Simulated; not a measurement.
## Si_i (6-fold void) in SiO2 (P3_221), charge +3

One charge state (+3) of a self-interstitial in SiO2 (P3_221), run in a cell of 72 host atoms with 1 Si put in.

Method: plane-wave PAW DFT, PBEsol; relaxation and single points of a defect supercell at fixed charge in a uniform background.

## Step 1: The starting structure

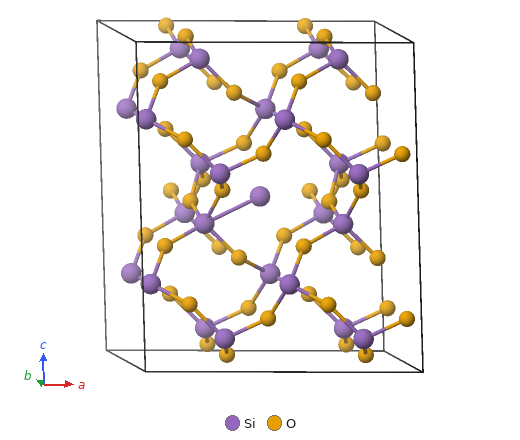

The cell as given, slightly off an axis (silicon purple, oxygen orange).

The cell holds 73 atoms: 25 Si and 48 O. Its edges and angles: a = 9.896 Å, b = 9.896 Å, c = 10.882 Å, α = 90.0°, β = 90.0°, γ = 120.0°. It derives from SiO2 (space group P3_221). Nearest the centre at fractional (0.463, 0.173, 0.405): Si73 at 0.00 Å, O9 at 2.18 Å, Si3 at 2.18 Å, O17 at 2.19 Å, O40 at 2.19 Å, O23 at 2.19 Å, O7 at 2.37 Å, O43 at 2.63 Å. The cell carries charge +3.

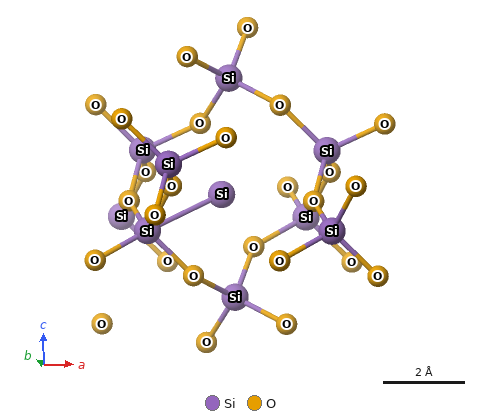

The atoms within 5 Å of the centre. Bonds to atoms that aren't drawn are left out.

Structure file:

```xyz
73
Lattice="9.8960 0.0000 0.0000 -4.9480 8.5702 0.0000 0.0000 0.0000 10.8825" Properties=species:S:1:pos:R:3 pbc="T T T"
Si   -1.1637    2.0156    1.8137
Si    1.3103    2.2695    0.0000
Si    2.3274    0.0000    3.6275
O    -1.0931    3.1412    2.9807
O     0.7930    3.6611    4.7945
O     0.3002    1.7678    1.1670
O     1.3809    1.1438    4.2742
O     2.7742    2.5173    0.6467
O     3.2670    0.6239    2.4605
Si   -1.1637    2.0156    7.2550
Si    1.3103    2.2695    5.4412
Si    2.3274    0.0000    9.0687
O    -1.0931    3.1412    8.4220
O     0.7930    3.6611   10.2357
O     0.3002    1.7678    6.6082
O     1.3809    1.1438    9.7155
O     2.7742    2.5173    6.0880
O     3.2670    0.6239    7.9017
Si   -3.6377    6.3007    1.8137
Si   -1.1637    6.5546    0.0000
Si   -0.1466    4.2851    3.6275
O    -3.5671    7.4263    2.9807
O    -1.6810    7.9462    4.7945
O    -2.1738    6.0529    1.1670
O    -1.0931    5.4289    4.2742
O     0.3002    6.8024    0.6467
O     0.7930    4.9090    2.4605
Si   -3.6377    6.3007    7.2550
Si   -1.1637    6.5546    5.4412
Si   -0.1466    4.2851    9.0687
O    -3.5671    7.4263    8.4220
O    -1.6810    7.9462   10.2357
O    -2.1738    6.0529    6.6082
O    -1.0931    5.4289    9.7155
O     0.3002    6.8024    6.0880
O     0.7930    4.9090    7.9017
Si    3.7843    2.0156    1.8137
Si    6.2583    2.2695    0.0000
Si    7.2754    0.0000    3.6275
O     3.8549    3.1412    2.9807
O     5.7410    3.6611    4.7945
O     5.2481    1.7678    1.1670
O     6.3288    1.1438    4.2742
O     7.7221    2.5173    0.6467
O     8.2149    0.6239    2.4605
Si    3.7843    2.0156    7.2550
Si    6.2583    2.2695    5.4412
Si    7.2754    0.0000    9.0687
O     3.8549    3.1412    8.4220
O     5.7410    3.6611   10.2357
O     5.2481    1.7678    6.6082
O     6.3288    1.1438    9.7155
O     7.7221    2.5173    6.0880
O     8.2149    0.6239    7.9017
Si    1.3103    6.3007    1.8137
Si    3.7843    6.5546    0.0000
Si    4.8014    4.2851    3.6275
O     1.3809    7.4263    2.9807
O     3.2670    7.9462    4.7945
O     2.7742    6.0529    1.1670
O     3.8549    5.4289    4.2742
O     5.2481    6.8024    0.6467
O     5.7410    4.9090    2.4605
Si    1.3103    6.3007    7.2550
Si    3.7843    6.5546    5.4412
Si    4.8014    4.2851    9.0687
O     1.3809    7.4263    8.4220
O     3.2670    7.9462   10.2357
O     2.7742    6.0529    6.6082
O     3.8549    5.4289    9.7155
O     5.2481    6.8024    6.0880
O     5.7410    4.9090    7.9017
Si    3.7235    1.4854    4.4089
```

Screening for the image-charge correction: ε∞ = (2.49, 2.49, 2.52), ε0 = (4.62, 4.62, 4.85), from a response run on this crystal (DFPT, PBEsol) at that run's own cell.

The cell's shortest repeat is 9.9 Å.

The run is spin-polarised, with the moment locked to 1 μB.

## Step 2: Relaxation, PBEsol

Each atom starts 0.05 Å or so off its site in a random direction. Forces are taken at one point at (¼, ¼, ¼). The cell holds 3 electrons fewer than the neutral one, with a uniform background that keeps it neutral on the whole. The electron count is odd, so at least one spin is unpaired; this run locks the moment at 1 μB.

A first try with fixed occupations did not converge (105 cycles in all, 1.9 min). This run has a Fermi–Dirac width of 0.01 eV.

File qp3_M1.relax_smeared/input.yaml:

```yaml
crystal:
  lattice:
    - [4.94798667, 0.0, 0.0]
    - [-2.47399333, 4.28508215, 0.0]
    - [0.0, 0.0, 5.44123921]
  atoms:
    - { symbol: Si, position: [0.0, 0.47037431, 0.33333333] }
    - { symbol: Si, position: [0.52962569, 0.52962569, 0.0] }
    - { symbol: Si, position: [0.47037431, 0.0, 0.66666667] }
    - { symbol: O, position: [0.1456078, 0.73306497, 0.54780649] }
    - { symbol: O, position: [0.58745717, 0.8543922, 0.88113982] }
    - { symbol: O, position: [0.26693503, 0.41254283, 0.21447315] }
    - { symbol: O, position: [0.41254283, 0.26693503, 0.78552685] }
    - { symbol: O, position: [0.8543922, 0.58745717, 0.11886018] }
    - { symbol: O, position: [0.73306497, 0.1456078, 0.45219351] }
  supercell: [2, 2, 2]
  defects:
    - { interstitial: { symbol: Si, position: [0.462931, 0.173328, 0.405135] } }
total_charge: 3
basis:
  ecutwfc: 420
  xc_grid: 2
hamiltonian:
  xc: pbesol
kpoints:
  mp_grid: { grid: [1, 1, 1], shift: [0.25, 0.25, 0.25] }
magnetization:
  spin_polarized: true
  initial_magnetization: 1
  spin_locking: { lock_magnetization: hard }
scf:
  occupations: { method: fermi_dirac, width: 0.01 }
  max_iter: 80
output:
  forces: true
  charged_corrections: { epsilon: [2.49, 2.49, 2.52], static_epsilon: [4.62, 4.62, 4.85] }
relax:
  f_tol: 0.02
  max_steps: 80
  random_displacement: { amplitude: 0.05, seed: 8658 }
checkpoint:
  write: "../qp3_M1.relax_smeared.run"
  compress: false
  write_wavefunctions: true
  write_every: 100000
```

On the command line:

```
$ dft run input.yaml --threads 8 --pin off --max-ram 22609MiB --backend cpu --events-out ev --progress --plain --runs-dir out
```

Numbers of over 12 decimals in the logs are rounded to 6 here.

Output:

```text
[... repeated set-up lines and file paths are left out, and long positions are rounded to six places ...]
Engine: dft, aarch64-unknown-linux-gnu
Pseudopotentials: kind: paw
Pseudopotential: Si, paw, valence charge 4, recommended cutoff 420 eV (normal), Si.paw
Pseudopotential: O, paw, valence charge 6, recommended cutoff 420 eV (normal), O.paw
Functional definition: PBEsol
  exchange = pbesol_x
  correlation = pbesol_c
Crystal: 73 atoms, lattice volume = 922.944 Å³
Basis set: ecut = 420 eV, 18049 PW (Γ), exchange–correlation on 144×144×150 points (8 copies of the dense FFT grid, shifted against one another)
Bands: 266, of which v1, the nominal top of the filled ones, is band 193 counted from 1 (192 counted from 0)
Symmetry: 1 space group operations
k-points: 1
Non-local potential: Si, projectors of the file, l = 0: 2, l = 1: 2, l = 2: 2
Non-local potential: O, projectors of the file, l = 0: 2, l = 1: 2, l = 2: 1
PAW form: soft (Blöchl's): semilocal exchange-correlation on the pseudo side does not see the compensation charge
PAW frozen core: Si, regenerated for the run's functional, and the local potential with it (the file was generated under x = pbe(κ = 0.804, μ = 0.219515), c = pbe(β = 0.066725))
PAW frozen core: O, regenerated for the run's functional, and the local potential with it (the file was generated under x = pbe(κ = 0.804, μ = 0.219515), c = pbe(β = 0.066725))
PAW one-centre angular grid: Si, 110 points (default); XC on 64 Gauss nodes
PAW one-centre angular grid: O, 110 points (default); XC on 64 Gauss nodes
Initial density: superposition of atomic densities (chi_scale 0.1, normalization cell, long waves kept (reshape's long-wave potential 0.31 eV rms))
Starting moments: Σ|m| = 1 μB on 73 of 73 sites
Initial wavefunctions: pseudopotential atomic-orbital guess
Functional: x = pbesol(κ = 0.804, μ = 0.123457), c = pbesol(β = 0.046)
SCF iter   1: F=—  HF=-42590.729617 eV  |F-HF|=—  |Δ(HF+E_count)|=         —  Δρ=6.70e-2 (↑6.62e-2 ↓6.70e-2)  dr2=1.55e2  dr2_m=1.26e-1  M=1.000 μB ∫|m|=1.040 μB  β_m=0.30  ethr=3.10e-3  ⟨swp⟩=6.0  Hψ=2366  notcnv=0  defer=40
preconditioner: auto → Resta (q_TF=auto, 2.358 Å⁻¹)  ε∞=2.8  [insulator: Δε(μ)=1.379 eV  Ē_g=17.652 eV  σ=0.010 eV  W_gap=1.00  n_scr=212 (ndim 8)  ℏωp=24.0 eV  f_vac=0.005  D(μ)=0.00/eV (n_scr^D=0)  ε∞_Penn≈2.8]
spin=Collinear: Resta preconditioning applied to the charge; magnetization (m = ρ↑ − ρ↓) channel mixes plain (no charge-response kernel on spin).
SCF iter   2: F=—  HF=-42552.911101 eV  |F-HF|=—  |Δ(HF+E_count)|=    3.78e1  Δρ=3.18e-2 (↑2.98e-2 ↓3.18e-2)  dr2=3.19e1  dr2_m=3.69e-1  M=1.000 μB ∫|m|=1.047 μB  β_m=0.40  ethr=3.10e-3  ⟨swp⟩=3.0  Hψ=1012  notcnv=0  defer=139
SCF iter   3: F=—  HF=-42546.366038 eV  |F-HF|=—  |Δ(HF+E_count)|=    6.55e0  Δρ=1.95e-2 (↑1.48e-2 ↓1.95e-2)  dr2=7.24e0  dr2_m=2.18e-1  M=1.000 μB ∫|m|=1.103 μB  β_m=0.43  ethr=3.10e-3  ⟨swp⟩=3.0  Hψ=964  notcnv=0  defer=138
SCF iter   4: F=—  HF=-42545.307402 eV  |F-HF|=—  |Δ(HF+E_count)|=    1.06e0  Δρ=1.08e-2 (↑8.54e-3 ↓1.08e-2)  dr2=2.49e0  dr2_m=7.87e-2  M=1.000 μB ∫|m|=1.090 μB  β_m=0.53  ethr=1.88e-3  ⟨swp⟩=2.5  Hψ=705  notcnv=0  defer=138
SCF iter   5: F=—  HF=-42545.346529 eV  |F-HF|=—  |Δ(HF+E_count)|=   3.91e-2  Δρ=9.49e-3 (↑4.29e-3 ↓9.49e-3)  dr2=1.76e0  dr2_m=1.22e-1  M=1.000 μB ∫|m|=1.109 μB  β_m=0.50  ethr=6.46e-4  ⟨swp⟩=3.0  Hψ=633  notcnv=0  defer=138
SCF iter   6: F=—  HF=-42545.479657 eV  |F-HF|=—  |Δ(HF+E_count)|=   1.33e-1  Δρ=1.35e-2 (↑1.66e-3 ↓1.35e-2)  dr2=2.89e0  dr2_m=3.41e-1  M=1.000 μB ∫|m|=1.155 μB  β_m=0.46  ethr=4.57e-4  ⟨swp⟩=3.0  Hψ=596  notcnv=0  defer=138
SCF iter   7: F=—  HF=-42545.288146 eV  |F-HF|=—  |Δ(HF+E_count)|=   1.92e-1  Δρ=8.35e-3 (↑8.83e-4 ↓8.35e-3)  dr2=1.21e0  dr2_m=1.44e-1  M=1.000 μB ∫|m|=1.128 μB  β_m=0.46  ethr=4.57e-4  ⟨swp⟩=2.0  Hψ=565  notcnv=0  defer=138
SCF iter   8: F=—  HF=-42545.258779 eV  |F-HF|=—  |Δ(HF+E_count)|=   2.94e-2  Δρ=4.22e-3 (↑8.93e-4 ↓4.22e-3)  dr2=3.21e-1  dr2_m=3.18e-2  M=1.000 μB ∫|m|=1.099 μB  β_m=0.39  ethr=3.14e-4  ⟨swp⟩=1.0  Hψ=612  notcnv=0  defer=138
SCF iter   9: F=—  HF=-42545.259460 eV  |F-HF|=—  |Δ(HF+E_count)|=   6.81e-4  Δρ=7.13e-3 (↑6.36e-4 ↓7.13e-3)  dr2=8.58e-1  dr2_m=1.09e-1  M=1.000 μB ∫|m|=1.117 μB  β_m=0.69  ethr=8.34e-5  ⟨swp⟩=3.0  Hψ=414  notcnv=0  defer=138  recentre
SCF iter  10: F=—  HF=-42545.252624 eV  |F-HF|=—  |Δ(HF+E_count)|=   6.84e-3  Δρ=1.25e-3 (↑6.76e-4 ↓1.25e-3)  dr2=3.13e-2  dr2_m=2.07e-3  M=1.000 μB ∫|m|=1.092 μB  β_m=0.60  ethr=8.34e-5  ⟨swp⟩=3.0  Hψ=404  notcnv=0  defer=138
SCF iter  11: F=—  HF=-42545.253709 eV  |F-HF|=—  |Δ(HF+E_count)|=   1.08e-3  Δρ=8.82e-4 (↑2.23e-4 ↓8.82e-4)  dr2=1.40e-2  dr2_m=1.68e-3  M=1.000 μB ∫|m|=1.094 μB  β_m=0.69  ethr=8.14e-6  ⟨swp⟩=3.0  Hψ=703  notcnv=0  defer=138
SCF iter  12: F=—  HF=-42545.254284 eV  |F-HF|=—  |Δ(HF+E_count)|=   5.76e-4  Δρ=4.46e-4 (↑1.63e-4 ↓4.46e-4)  dr2=3.40e-3  dr2_m=3.00e-4  M=1.000 μB ∫|m|=1.094 μB  β_m=0.59  ethr=3.63e-6  ⟨swp⟩=3.0  Hψ=602  notcnv=0  defer=138
SCF iter  13: F=—  HF=-42545.253196 eV  |F-HF|=—  |Δ(HF+E_count)|=   1.09e-3  Δρ=2.72e-4 (↑7.06e-5 ↓2.72e-4)  dr2=1.42e-3  dr2_m=1.40e-4  M=1.000 μB ∫|m|=1.095 μB  β_m=0.52  ethr=8.84e-7  ⟨swp⟩=2.0  Hψ=764  notcnv=0  defer=138
SCF iter  14: F=—  HF=-42545.253332 eV  |F-HF|=—  |Δ(HF+E_count)|=   1.36e-4  Δρ=2.56e-4 (↑3.18e-5 ↓2.56e-4)  dr2=1.08e-3  dr2_m=1.31e-4  M=1.000 μB ∫|m|=1.095 μB  β_m=0.44  ethr=3.69e-7  ⟨swp⟩=1.0  Hψ=394  notcnv=0  defer=138
SCF iter  15: F=—  HF=-42545.253319 eV  |F-HF|=—  |Δ(HF+E_count)|=   1.31e-5  Δρ=1.42e-4 (↑1.78e-5 ↓1.42e-4)  dr2=3.14e-4  dr2_m=3.91e-5  M=1.000 μB ∫|m|=1.095 μB  β_m=0.36  ethr=2.80e-7  ⟨swp⟩=1.0  Hψ=394  notcnv=0  defer=138
SCF iter  16: F=—  HF=-42545.253320 eV  |F-HF|=—  |Δ(HF+E_count)|=   1.33e-6  Δρ=9.61e-5 (↑1.30e-5 ↓9.61e-5)  dr2=1.51e-4  dr2_m=1.87e-5  M=1.000 μB ∫|m|=1.095 μB  β_m=0.31  ethr=8.17e-8  ⟨swp⟩=1.5  Hψ=395  notcnv=0  defer=138
SCF iter  17: F=—  HF=-42545.253325 eV  |F-HF|=—  |Δ(HF+E_count)|=   4.91e-6  Δρ=3.04e-5 (↑1.07e-5 ↓3.04e-5)  dr2=1.55e-5  dr2_m=1.51e-6  M=1.000 μB ∫|m|=1.095 μB  β_m=0.30  ethr=3.93e-8  ⟨swp⟩=1.0  Hψ=394  notcnv=0  defer=138
SCF iter  18: F=—  HF=-42545.253329 eV  |F-HF|=—  |Δ(HF+E_count)|=   3.99e-6  Δρ=1.74e-5 (↑6.74e-6 ↓1.74e-5)  dr2=5.18e-6  dr2_m=5.52e-7  M=1.000 μB ∫|m|=1.095 μB  β_m=0.45  ethr=2.60e-9  ⟨swp⟩=3.0  Hψ=930  notcnv=0
SCF iter  19: F=—  HF=-42545.253332 eV  |F-HF|=—  |Δ(HF+E_count)|=   2.97e-6  Δρ=5.74e-6 (↑2.65e-6 ↓5.74e-6)  dr2=5.80e-7  dr2_m=6.09e-8  M=1.000 μB ∫|m|=1.095 μB  β_m=0.44  ethr=1.35e-9  ⟨swp⟩=2.0  Hψ=926  notcnv=0
[...]
relax step  11: F+E_penalty+E_count = -42551.44755378 eV  Δ(F+E_penalty+E_count) = +5.232e-2 eV  max|allowed force component| = 9.482e-1 eV/Å  Δτ_max = 0.1382 Å  (7 SCF iters, dr2 threshold 3.35e-5 eV, rejected (line search))
relax step  12: F+E_penalty+E_count = -42551.51483424 eV  Δ(F+E_penalty+E_count) = -1.496e-2 eV  max|allowed force component| = 1.944e-1 eV/Å  Δτ_max = 0.0691 Å  (9 SCF iters, accepted)
relax step  13: F+E_penalty+E_count = -42551.51623887 eV  Δ(F+E_penalty+E_count) = -1.405e-3 eV  max|allowed force component| = 1.575e-1 eV/Å  Δτ_max = 0.0510 Å  (6 SCF iters, dr2 threshold 1.79e-5 eV, accepted)
relax step  14: F+E_penalty+E_count = -42551.52153705 eV  Δ(F+E_penalty+E_count) = -5.298e-3 eV  max|allowed force component| = 9.739e-2 eV/Å  Δτ_max = 0.0405 Å  (6 SCF iters, dr2 threshold 1.33e-5 eV, accepted)
relax step  15: F+E_penalty+E_count = -42551.52274753 eV  Δ(F+E_penalty+E_count) = -1.210e-3 eV  max|allowed force component| = 9.203e-2 eV/Å  Δτ_max = 0.0105 Å  (5 SCF iters, dr2 threshold 3.63e-6 eV, accepted)
relax step  16: F+E_penalty+E_count = -42551.52283414 eV  Δ(F+E_penalty+E_count) = -8.661e-5 eV  max|allowed force component| = 7.113e-2 eV/Å  Δτ_max = 0.0254 Å  (6 SCF iters, dr2 threshold 3.24e-6 eV, accepted)
relax step  17: F+E_penalty+E_count = -42551.52290081 eV  Δ(F+E_penalty+E_count) = -6.667e-5 eV  max|allowed force component| = 9.100e-2 eV/Å  Δτ_max = 0.0129 Å  (5 SCF iters, dr2 threshold 3.02e-6 eV, accepted)
relax step  18: F+E_penalty+E_count = -42551.52370530 eV  Δ(F+E_penalty+E_count) = -8.045e-4 eV  max|allowed force component| = 7.791e-3 eV/Å  Δτ_max = 0.0094 Å  (5 SCF iters, dr2 threshold 4.95e-6 eV, accepted)
iter 1 solved again at ethr=2.78e-10 eV; its pass at ethr=3.10e-3 eV (dr2=1.07e-6 eV) is discarded
SCF iter   1: F=—  HF=-42551.523706 eV  |F-HF|=—  |Δ(HF+E_count)|=         —  Δρ=6.17e-6 (↑6.13e-6 ↓6.17e-6)  dr2=1.07e-6  dr2_m=4.61e-9  M=1.000 μB ∫|m|=1.045 μB  β_m=0.30  ethr=2.78e-10  ⟨swp⟩=1.0  Hψ=1476  notcnv=0  defer=138
SCF iter   2: F=—  HF=-42551.523706 eV  |F-HF|=—  |Δ(HF+E_count)|=   1.60e-7  Δρ=2.61e-6 (↑2.61e-6 ↓2.52e-6)  dr2=2.31e-7  dr2_m=2.75e-9  M=1.000 μB ∫|m|=1.045 μB  β_m=0.40  ethr=2.77e-10  ⟨swp⟩=2.5  Hψ=798  notcnv=0  defer=138
iter 3 did not close the SCF: its close was put off for a magnetic moment that had not settled (scf_convergence_deferred on its scf_iter line)
SCF iter   3: F=-42551.523706 eV  HF=-42551.523706 eV  |F-HF|=4.20e-8  |Δ(HF+E_count)|=   3.86e-8  Δρ=1.16e-6 (↑1.16e-6 ↓1.07e-6)  dr2=6.11e-8  dr2_m=9.09e-10  M=1.000 μB ∫|m|=1.045 μB  β_m=0.70  ethr=2.60e-11  ⟨swp⟩=3.0  Hψ=1308  notcnv=0
SCF iter   4: F=-42551.523706 eV  HF=-42551.523706 eV  |F-HF|=2.47e-10  |Δ(HF+E_count)|=   5.23e-8  Δρ=3.30e-7 (↑3.11e-7 ↓3.30e-7)  dr2=3.47e-9  dr2_m=8.59e-12  M=1.000 μB ∫|m|=1.045 μB  ethr=1.59e-11  ⟨swp⟩=1.0  Hψ=1318  notcnv=0
SCF 19 converged in 4 iterations: F = -42551.523706 eV  dr2 = 3.47e-9
relax step  19: F+E_penalty+E_count = -42551.52370586 eV  Δ(F+E_penalty+E_count) = -5.597e-7 eV  max|allowed force component| = 7.959e-3 eV/Å  Δτ_max = 0.0000 Å  (4 SCF iters, accepted)
NSCF: frozen V_eff on 1 k-points
the band table was solved once a step of the walk had ended and its energy, with any forces and stress, was formed, with the checks that follow a solve (2502 applications of the Hamiltonian). They found nothing against the state; [...]
SCF converged after 4 iterations
Magnetization: 1.0000 μB (193.0000 up, 192.0000 down)
Absolute magnetization: 1.0459 μB (∫|ρ↑−ρ↓|, with the PAW one-centre terms)
Spin contamination: 0.0019 ħ² per cell (⟨S²⟩ above its minimum at these occupations)
Per-site moments (μB) at R_I (Å): [(3.0322661457085308e-5, 0.665490), (4.9728050290867515e-5, 0.663914), (-0.000273988, 0.642057), [... 70 left out ...]
Free energy (F): -42551.523706 eV
Harris-Foulkes:  -42551.523706 eV  (|F-HF|=2.47e-10)
Internal energy: -42551.523706 eV  (E = F + TS)
E sigma→0 (E₀):  -42551.523706 eV
Fermi energy:    4.738253 (↑ 6.120734, ↓ 4.008873) eV
--- Per-component energies (eV) ---
  E_band       = -1674.408735
  E_kinetic    = 9614.815830
  E_local      = -23618.927310  (includes V_loc(G=0)·N_el)
  E_nonlocal   = 2917.436135
  E_hartree    = 8450.800747
  E_xc         = -4863.169259
  E_vxc        = -5657.990034  (∫ρ·V_xc dr)
  E_paw        = -19833.404744  (= ΣΔE_a)
  E_vpaw       = -1831.468326  (= ΣTr[D̂ρ^β])
  E_aug_tail   = 0.123516  (compensation charges beyond the density's cutoff)
  E_ewald      = -15221.681456
  E_core_change = 2.482836  (= ΣΔE_core)
  E_smearing   = -0.000000  (= −TS)
  E_closure    = -0.000000  (closes the sum)
  E_deformation_potential = 35.902935  (in the stress; not in F)
  Σ components = -42551.523706   (vs F -42551.523706, Δ=0.00e0)
--- Forces (eV/Å), atoms counted from 1 ---
  atom   1  Si     0.00079915     0.00122783     0.00019383
  atom   2  Si     0.00077322     0.00321291    -0.00103227
  atom   3  Si    -0.00704338    -0.00315046    -0.00205191
  [... 3 atoms left out ...]
  atom   7  O      0.00095296    -0.00228349    -0.00295882
  [... 1 atom left out ...]
  atom   9  O     -0.00235441     0.00248534    -0.00671888
  [... 7 atoms left out ...]
  atom  17  O      0.00049628     0.00146166     0.00328273
  [... 5 atoms left out ...]
  atom  23  O     -0.00154553    -0.00026668     0.00455023
  [... 13 atoms left out ...]
  atom  37  Si    -0.00066145     0.00434273     0.00277694
  [... 2 atoms left out ...]
  atom  40  O     -0.00079535    -0.00615637    -0.00086552
  [... 2 atoms left out ...]
  atom  43  O      0.00664741     0.00046976     0.00549480
  [... 7 atoms left out ...]
  atom  51  O      0.00071068    -0.00061185    -0.00095894
  [... 21 atoms left out ...]
  atom  73  Si    -0.00187080     0.00257472     0.00437378
  max |Σ_I F_I| component: 1.10e-5 eV/Å
--- Charged-cell corrections in eV (Makov–Payne, q = +3.000 e, ε = [4.620, 4.620, 4.850]) ---
  F (periodic)     = -42551.523706  (uncorrected; the corrections below are reported, never added to it)
  E_corr1          = +4.026210  (monopole, q²α_M/2ε̄L, of the cell on which ε is isotropic)
  F Makov-Payne    = -42547.497496  (F + E_corr1; no measured alignment; for a localised charge, not one spread in a band: unchecked)
  no potential alignment in this run, which stands beside a crystal: run the host's input off dft write-host-input, and read the two finished runs by dft place-levels (neither reads a slab, a wire or a sheet, whose cell leaves a vacuum)
--- Band table (eV) ---
  k-point 0 ↑: bands = ["-18.5162", "-17.6496", "-17.2154", "-16.6471", [... 258 left out ...] "14.1028", "14.1287", "14.1774", "14.2457"]
  k-point 0 ↓: bands = ["-18.4396", "-17.5619", "-17.1438", "-16.6061", [... 258 left out ...] "14.1114", "14.1459", "14.1920", "14.2588"]
--- Relaxed structure (19 steps of the walk, 18 accepted, 0 SCFs on fresh bases) ---
  F+E_penalty+E_count = -42551.52370586 eV   max|allowed force component| = 7.959e-3 eV/Å
  atoms:
    - { symbol: Si, position: [-0.008004, 0.245816, 0.165904] }
    - { symbol: Si, position: [0.254846, 0.270682, 0.005633] }
    - { symbol: Si, position: [0.216593, -0.010408, 0.332998] }
    [... 3 atoms left out ...]
    - { symbol: O, position: [0.197329, 0.124595, 0.393687] }
    [... 1 atom left out ...]
    - { symbol: O, position: [0.393198, 0.081652, 0.251856] }
    [... 7 atoms left out ...]
    - { symbol: O, position: [0.427233, 0.285294, 0.550832] }
    [... 5 atoms left out ...]
    - { symbol: O, position: [0.320379, 0.940104, 0.433137] }
    [... 13 atoms left out ...]
    - { symbol: Si, position: [0.508038, 0.245997, 0.160383] }
    [... 2 atoms left out ...]
    - { symbol: O, position: [0.589895, 0.341732, 0.290369] }
    [... 2 atoms left out ...]
    - { symbol: O, position: [0.671766, 0.120105, 0.399420] }
    [... 7 atoms left out ...]
    - { symbol: O, position: [0.638377, 0.216536, 0.612120] }
    [... 21 atoms left out ...]
    - { symbol: Si, position: [0.500138, 0.126620, 0.394940] }
```

It took 6.4 min on 8 threads of Arm Neoverse V2, shared host; peak memory 2.8 GiB.

(Part 1 of 2 ends here.)

[Logs are printed without paths, hosts, clocks, repeated set-up lines and the standing remarks that a program may print on its own settings, such as how far it seeks lower states.]

[Hosts, paths, dates, database ids (printed as entryN), source tags and the programs' standing remarks are cut or masked in the printed files.]

[A defect's name tells the site on which it was built; relaxed atoms can leave that site.]

[For some hosts the program warned that the k-mesh of the response run may be too coarse for force constants and the static dielectric constant; such warnings are not shown here.]
